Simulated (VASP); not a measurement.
# Cs₂AgBiBr₆: density of states

Cs₂AgBiBr₆, monoclinic, space group C2 (No. 5), with a = 13.913 Å, b = 8.032 Å, c = 8.034 Å and β = 125.2°. Calculated in VASP with the PBE-D3 functional (6 × 6 × 6 k-points). The cell was relaxed with PBE-D3. Zero is the top of the valence band.

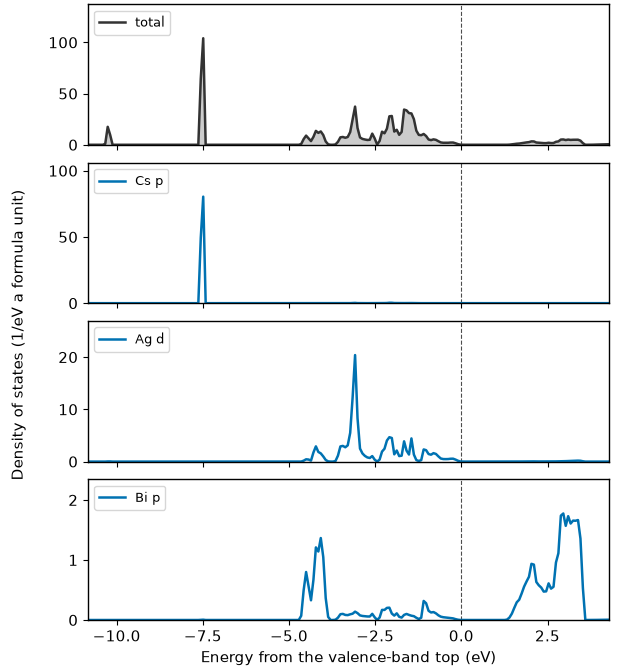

Between 0 and 1.28 eV the mesh has no states: that is the gap. From about −3.7 eV up to zero the filled states follow one another without a break and hold 40 electrons a formula unit; taken together they are mainly Br p (about 45 %). The next group, from −4.6 to −3.9 eV, holds 6 electrons: mainly Br p (about 35 %). Below them, between −7.6 and −7.5 eV, lie states for 12 electrons: mostly Cs p (about 75 %). The run's other 28 electrons a formula unit lie deeper. Gaps from PBE tend to be too small. The curves by orbital and the shares of the total count only what lies inside spheres round the atoms; the rest lies between them. The run leaves out spin–orbit coupling, which for Bi splits and shifts bands noticeably.

Run time: 10 min on 4 MPI ranks of AMD EPYC 7R43 (Zen 3), shared host (VASP, SCF and DOS, PBE with dispersion, Cs2AgBiBr6, 10 atoms, k-mesh 6×6×6, cutoff 400 eV).
